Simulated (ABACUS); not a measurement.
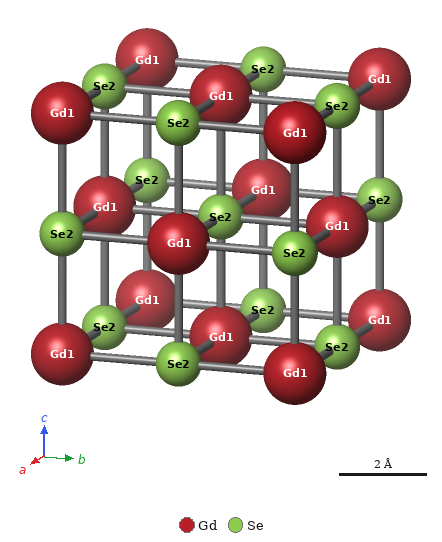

Fig. 1: The input geometry (ball-and-stick view of the cell 4 times as large as that of the calculation, set on its symmetry axes, seen slightly off an axis; atoms are numbered from 1 in the order of the input). Near neighbours in the crystal (not all of them lie inside the picture): Gd has 6 Se at 2.87 Å; Se has 6 Gd at 2.87 Å.

# Run report: GdSe, single-point calculation at one volume of an equation of state (part 1 of 3)

The run: single-point calculation at one volume of an equation of state of GdSe (2 atoms in the cell). Method and program: Kohn-Sham DFT of a periodic cell, PBE, PseudoDojo NC SR 0.4.1 PBE standard, lanthanides 3+ (f in core), spin-polarised (ABACUS 3.10.1).

The structure derives from an entry of the Crystallography Open Database. It belongs to a series of runs on one base structure; here: volume scaled by 0.98.

Input file
```
INPUT_PARAMETERS
suffix              GdSe
calculation         scf
basis_type          lcao
pseudo_dir          ./
orbital_dir         ./
symmetry            1
dft_functional      pbe
ecutwfc             100
pseudo_rcut         10
nspin               2
nbands              18
ks_solver           genelpa
smearing_method     fd
smearing_sigma      0.00367493
scf_thr             1e-07
scf_nmax            100
mixing_type         broyden
mixing_beta         0.4
cal_force           1
cal_stress          1
out_mul             1
```

File STRU
```
ATOMIC_SPECIES
Gd 157.2500 Gd.upf
Se 78.9710 Se.upf

NUMERICAL_ORBITAL
Gd_confined-atom_8au_2s1p1d.orb
Se_confined-atom_7au_1s1p1d.orb

LATTICE_CONSTANT
1.8897261246

LATTICE_VECTORS
0.0000000000 2.8661336447 2.8661336447
2.8661336447 0.0000000000 2.8661336447
2.8661336447 2.8661336447 0.0000000000

ATOMIC_POSITIONS
Direct

Gd
0.0
1
0.0000000000 0.0000000000 0.0000000000 1 1 1 mag 0

Se
0.0
1
0.5000000000 0.5000000000 0.5000000000 1 1 1 mag 0
```

File KPT
```
K_POINTS
0
Gamma
8 8 8 0 0 0
```

Command:
```bash
OMP_NUM_THREADS=1 mpirun -np 4 abacus > log
```

The program's output
```
ABACUS v3.10.1

               Atomic-orbital Based Ab-initio Computation at UStc

 ------------------------------------------------------------------------------------

 READING GENERAL INFORMATION
                           global_out_dir = OUT.GdSe/
                           global_in_card = INPUT
                               pseudo_dir = ./
                              orbital_dir = ./
                                    DSIZE = 4
                                    GSIZE = 1

 READING UNITCELL INFORMATION
                                    ntype = 2
                  lattice constant (Bohr) = 1.88973
              lattice constant (Angstrom) = 1

 READING ATOM TYPE 1
                               atom label = Gd
                      L=0, number of zeta = 2
                      L=1, number of zeta = 1
                      L=2, number of zeta = 1
             number of atom for this type = 1
               magnetization of element 1 = 0

 READING ATOM TYPE 2
                               atom label = Se
                      L=0, number of zeta = 1
                      L=1, number of zeta = 1
                      L=2, number of zeta = 1
             number of atom for this type = 1
               magnetization of element 2 = 0
          Autoset magnetism for this atom = 1
          Autoset magnetism for this atom = 1

                        TOTAL ATOM NUMBER = 2
DIRECT COORDINATES
    atom                   x                   y                   z     mag                  vx                  vy                  vz
taud_Gd1            0.0000000000        0.0000000000        0.0000000000  1.0000        0.0000000000        0.0000000000        0.0000000000
taud_Se1            0.5000000000        0.5000000000        0.5000000000  1.0000        0.0000000000        0.0000000000        0.0000000000

                          Volume (Bohr^3) = 317.772
                             Volume (A^3) = 47.0889

 Lattice vectors: (Cartesian coordinate: in unit of a_0)
                   +0            +2.86613            +2.86613
             +2.86613                  +0            +2.86613
             +2.86613            +2.86613                  +0
 Reciprocal vectors: (Cartesian coordinate: in unit of 2 pi/a_0)
            -0.174451           +0.174451           +0.174451
            +0.174451           -0.174451           +0.174451
            +0.174451           +0.174451           -0.174451
 The esolver type has been set to : ksdft_lcao

                PAO radial cut off (Bohr) = 10

 Read in pseudopotential file is Gd.upf
                     pseudopotential type = NC
          exchange-correlation functional = PBE
                 nonlocal core correction = 1
                        valence electrons = 11
                                     lmax = 3
                           number of zeta = 4
                     number of projectors = 7
                           L of projector = 0
                           L of projector = 0
                           L of projector = 1
                           L of projector = 1
                           L of projector = 2
                           L of projector = 2
                           L of projector = 3
                PAO radial cut off (Bohr) = 10

 Read in pseudopotential file is Se.upf
                     pseudopotential type = NC
          exchange-correlation functional = PBE
                 nonlocal core correction = 1
                        valence electrons = 16
                                     lmax = 2
                           number of zeta = 3
                     number of projectors = 6
                           L of projector = 0
                           L of projector = 0
                           L of projector = 1
                           L of projector = 1
                           L of projector = 2
                           L of projector = 2
     initial pseudo atomic orbital number = 19
 The readin total magnetization is 2

 SETUP THE ELECTRONS NUMBER
            electron number of element Gd = 11
      total electron number of element Gd = 11
            electron number of element Se = 16
      total electron number of element Se = 16
            AUTOSET number of electrons:  = 27
                           occupied bands = 14
                                   NLOCAL = 19
                                   NBANDS = 18
                                   NBANDS = 18
                                   NLOCAL = 19

%%%%%%%%%%%%%%%%%%%%%%%%%%%%%%%%%%%%%%%%%%%%%%%%%%%%%%%%%%%%%%%%%%%%%%%%%%%%%%%%%%%%%%%%%%%%%%%%%%%%%%%%%%
 Warning: the number of valence electrons in pseudopotential > 10 for Gd: [Xe] 4f7 5d1 6s2
 Warning: the number of valence electrons in pseudopotential > 6 for Se: [Ar] 3d10 4s2 4p4
 Pseudopotentials with additional electrons can yield (more) accurate outcomes, but may be less efficient.
 If you're confident that your chosen pseudopotential is appropriate, you can safely ignore this warning.
%%%%%%%%%%%%%%%%%%%%%%%%%%%%%%%%%%%%%%%%%%%%%%%%%%%%%%%%%%%%%%%%%%%%%%%%%%%%%%%%%%%%%%%%%%%%%%%%%%%%%%%%%%

 SETUP THE PLANE WAVE BASIS
 energy cutoff for charge/potential (unit:Ry) = 400
            fft grid for charge/potential = [ 50, 50, 50 ]
                        fft grid division = [ 5, 5, 5 ]
        big fft grid for charge/potential = [ 10, 10, 10 ]
                                     nbxx = 300
                                     nrxx = 37500

 SETUP PLANE WAVES FOR CHARGE/POTENTIAL
                    number of plane waves = 43143
                         number of sticks = 1627

 PARALLEL PW FOR CHARGE/POTENTIAL
     PROC   COLUMNS(POT)             PW
        1            407          10787
        2            407          10787
        3            406          10784
        4            407          10785
 --------------- sum -------------------
        4           1627          43143
                            number of |g| = 396
                                  max |g| = 36.1546
                                  min |g| = 0.243465

----------- Double Check Mixing Parameters Begin ------------
mixing_type: broyden
mixing_beta: 0.4
mixing_gg0: 1
mixing_gg0_min: 0.1
mixing_beta_mag: 1.6
mixing_gg0_mag: 0
mixing_ndim: 8
----------- Double Check Mixing Parameters End ------------

 LATTICE VECTORS: (CARTESIAN COORDINATE: IN UNIT OF A0)
                   +0            +2.86613            +2.86613
             +2.86613                  +0            +2.86613
             +2.86613            +2.86613                  +0
                       right hand lattice = 1
                                   NORM_A = 4.05333
                                   NORM_B = 4.05333
                                   NORM_C = 4.05333
                           ALPHA (DEGREE) = 60
                           BETA  (DEGREE) = 60
                           GAMMA (DEGREE) = 60

 The lattice vectors have been changed (STRU_SIMPLE.cif)

(for optimal symmetric configuration:)
                             BRAVAIS TYPE = 3
                     BRAVAIS LATTICE NAME = 03. Cubic F (face-centered)
                                    ibrav = 3
                                    IBRAV = 3
                                  BRAVAIS = FACE CENTERED CUBIC
                       LATTICE CONSTANT A = 5.73227
Original cell was already a primitive cell.
                        ROTATION MATRICES = 48
              PURE POINT GROUP OPERATIONS = 48
                   SPACE GROUP OPERATIONS = 48
                              POINT GROUP = O_h
               POINT GROUP IN SPACE GROUP = O_h

 SETUP K-POINTS
                                    nspin = 2
                   Input type of k points = Monkhorst-Pack(Gamma)
                                   nkstot = 512
                       right hand lattice = 1
(for reciprocal lattice: )
                             BRAVAIS TYPE = 2
                     BRAVAIS LATTICE NAME = 02. Cubic I (body-centered)
                                    ibrav = 2
                       right hand lattice = 1
(for k-lattice: )
                             BRAVAIS TYPE = 2
                     BRAVAIS LATTICE NAME = 02. Cubic I (body-centered)
                                    ibrav = 2
                       right hand lattice = 1
                        ROTATION MATRICES = 48
                               nkstot_ibz = 29
K-POINTS REDUCTION ACCORDING TO SYMMETRY
     IBZ    DIRECT_X    DIRECT_Y    DIRECT_Z  WEIGHT  ibz2bz
       1  0.00000000  0.00000000  0.00000000  0.0020       0
       2  0.12500000  0.12500000  0.12500000  0.0156       1
       3  0.25000000  0.25000000  0.25000000  0.0156       2
       4  0.37500000  0.37500000  0.37500000  0.0156       3
       5  0.50000000  0.50000000  0.50000000  0.0078       4
       6  0.12500000  0.12500000  0.00000000  0.0117       9
       7  0.25000000  0.25000000  0.12500000  0.0469      10
       8  0.37500000  0.37500000  0.25000000  0.0469      11
       9  0.50000000  0.50000000  0.37500000  0.0469      12
      10  0.50000000  0.37500000  0.37500000  0.0469      13
      11  0.37500000  0.25000000  0.25000000  0.0469      14
      12  0.12500000  0.12500000  0.25000000  0.0234      15
      13  0.25000000  0.25000000  0.00000000  0.0117      18
      14  0.37500000  0.37500000  0.12500000  0.0469      19
      15  0.50000000  0.50000000  0.25000000  0.0469      20
      16 -0.37500000  0.37500000  0.37500000  0.0469      21
      17  0.50000000  0.25000000  0.25000000  0.0234      22
      18  0.37500000  0.37500000  0.00000000  0.0117      27
      19  0.50000000  0.50000000  0.12500000  0.0469      28
      20 -0.25000000  0.37500000  0.37500000  0.0234      29
      21  0.50000000  0.50000000  0.00000000  0.0059      36
      22  0.37500000  0.25000000  0.12500000  0.0469      83
      23  0.50000000  0.37500000  0.25000000  0.0938      84
      24  0.50000000  0.37500000 -0.37500000  0.0469      85
      25  0.50000000  0.37500000  0.12500000  0.0469      92
      26  0.50000000  0.37500000 -0.25000000  0.0938      93
      27 -0.37500000  0.37500000  0.25000000  0.0469      94
      28 -0.12500000  0.50000000  0.37500000  0.0234     101
      29  0.50000000  0.25000000 -0.25000000  0.0117     166

                               nkstot now = 29
[... K-POINTS DIRECT COORDINATES: 29 rows ...]

           k-point number in this process = 29
       minimum distributed K point number = 29
[... stars of the k points ...]
                             nks(nspin=2) = 58
                          nkstot(nspin=2) = 58

[... K-POINTS CARTESIAN COORDINATES: 58 rows ...]

[... K-POINTS DIRECT COORDINATES: 58 rows ...]

 SETUP PLANE WAVES FOR WAVE FUNCTIONS
     energy cutoff for wavefunc (unit:Ry) = 100
              fft grid for wave functions = [ 50, 50, 50 ]
                    number of plane waves = 6735
                         number of sticks = 475

 PARALLEL PW FOR WAVE FUNCTIONS
     PROC   COLUMNS(POT)             PW
        1            118           1684
        2            119           1683
        3            119           1684
        4            119           1684
 --------------- sum -------------------
        4            475           6735

 SET NONLOCAL PSEUDOPOTENTIAL PROJECTORS
 SET NONLOCAL PSEUDOPOTENTIAL PROJECTORS
 max number of nonlocal projetors among all species is 7

 -------------------------------------------
 SELF-CONSISTENT
 -------------------------------------------

 SETUP SEARCHING RADIUS FOR PROGRAM TO SEARCH ADJACENT ATOMS
                  longest orb rcut (Bohr) = 8
   longest nonlocal projector rcut (Bohr) = 2.54
                     search radius (Bohr) = 21.1
              searching radius is (Bohr)) = 21.1
         searching radius unit is (Bohr)) = 1.89
                         PeriodicBoundary = 1
                        Radius(unit:lat0) = 11.2
                                   glayer = [ 5, 5, 5 ]
                             glayer_minus = [ 4, 4, 4 ]

Find the coordinate range of the input atom(unit:lat0).
                                  min_tau = [ -22.9, -22.9, -22.9 ]
                                  max_tau = [ 25.8, 25.8, 25.8 ]
                                BoxNumber = [ 9, 9, 9 ]

 SETUP EXTENDED REAL SPACE GRID FOR GRID INTEGRATION
                          real space grid = [ 50, 50, 50 ]
                 big cell numbers in grid = [ 10, 10, 10 ]
             meshcell numbers in big cell = [ 5, 5, 5 ]
                        extended fft grid = [ 13, 13, 13 ]
                dimension of extened grid = [ 37, 37, 37 ]
                            UnitCellTotal = 125
              Atom number in sub-FFT-grid = 2
    Local orbitals number in sub-FFT-grid = 19
                                ParaV.nnr = 6250
                                 init_chg = atomic

 LCAO ALGORITHM --------------- ION=   1  ELEC=   1--------------------------------
          total magnetism (Bohr mag/cell) = 0.248028
       absolute magnetism (Bohr mag/cell) = 0.248028
                        nelec for spin up = 13.624
                      nelec for spin down = 13.376

 Density error is 0.0775253471777
----------------------------------------------------------
     Energy           Rydberg                 eV
----------------------------------------------------------
 E_KohnSham     -325.8300285433      -4433.1449676922
 E_Harris       -323.9018354610      -4406.9105549275
 E_Fermi        1.0505892351         14.2939998546
----------------------------------------------------------

 LCAO ALGORITHM --------------- ION=   1  ELEC=   2--------------------------------
          total magnetism (Bohr mag/cell) = -0.0128025
       absolute magnetism (Bohr mag/cell) = 0.024915
                        nelec for spin up = 13.4936
                      nelec for spin down = 13.5064

 Density error is 0.0410693637467
----------------------------------------------------------
     Energy           Rydberg                 eV
----------------------------------------------------------
 E_KohnSham     -325.8385225748      -4433.2605349184
 E_Harris       -324.9038886122      -4420.5441874837
 E_Fermi        1.0522969050         14.3172338955
----------------------------------------------------------

 LCAO ALGORITHM --------------- ION=   1  ELEC=   3--------------------------------
          total magnetism (Bohr mag/cell) = 0.00190625
       absolute magnetism (Bohr mag/cell) = 0.00500958
                        nelec for spin up = 13.501
                      nelec for spin down = 13.499

 Density error is 0.0139202934276
----------------------------------------------------------
     Energy           Rydberg                 eV
----------------------------------------------------------
 E_KohnSham     -325.8375204897      -4433.2469008511
 E_Harris       -325.1998625844      -4424.5711199645
 E_Fermi        1.0532426275         14.3301011107
----------------------------------------------------------

 LCAO ALGORITHM --------------- ION=   1  ELEC=   4--------------------------------
          total magnetism (Bohr mag/cell) = 0.00069916
       absolute magnetism (Bohr mag/cell) = 0.00443158
                        nelec for spin up = 13.5003
                      nelec for spin down = 13.4997

 Density error is 0.00434051833149
----------------------------------------------------------
     Energy           Rydberg                 eV
----------------------------------------------------------
 E_KohnSham     -325.8376936760      -4433.2492571722
 E_Harris       -325.7214857161      -4431.6681667641
 E_Fermi        1.0563767766         14.3727433972
----------------------------------------------------------

 LCAO ALGORITHM --------------- ION=   1  ELEC=   5--------------------------------
          total magnetism (Bohr mag/cell) = -0.00175074
       absolute magnetism (Bohr mag/cell) = 0.00182277
                        nelec for spin up = 13.4991
                      nelec for spin down = 13.5009

 Density error is 0.0016466819658
----------------------------------------------------------
     Energy           Rydberg                 eV
----------------------------------------------------------
 E_KohnSham     -325.8376758890      -4433.2490151673
 E_Harris       -325.8268777983      -4433.1020996063
 E_Fermi        1.0583819888         14.4000257076
----------------------------------------------------------

 LCAO ALGORITHM --------------- ION=   1  ELEC=   6--------------------------------
          total magnetism (Bohr mag/cell) = 0.000297261
       absolute magnetism (Bohr mag/cell) = 0.00029793
                        nelec for spin up = 13.5001
                      nelec for spin down = 13.4999

 Density error is 0.000484432967504
```

The PBE equation of state behind this (2 atoms in its input) took 4.6 s on 4 MPI ranks of AMD EPYC 9B45 (Zen 5). The host was shared with other jobs.
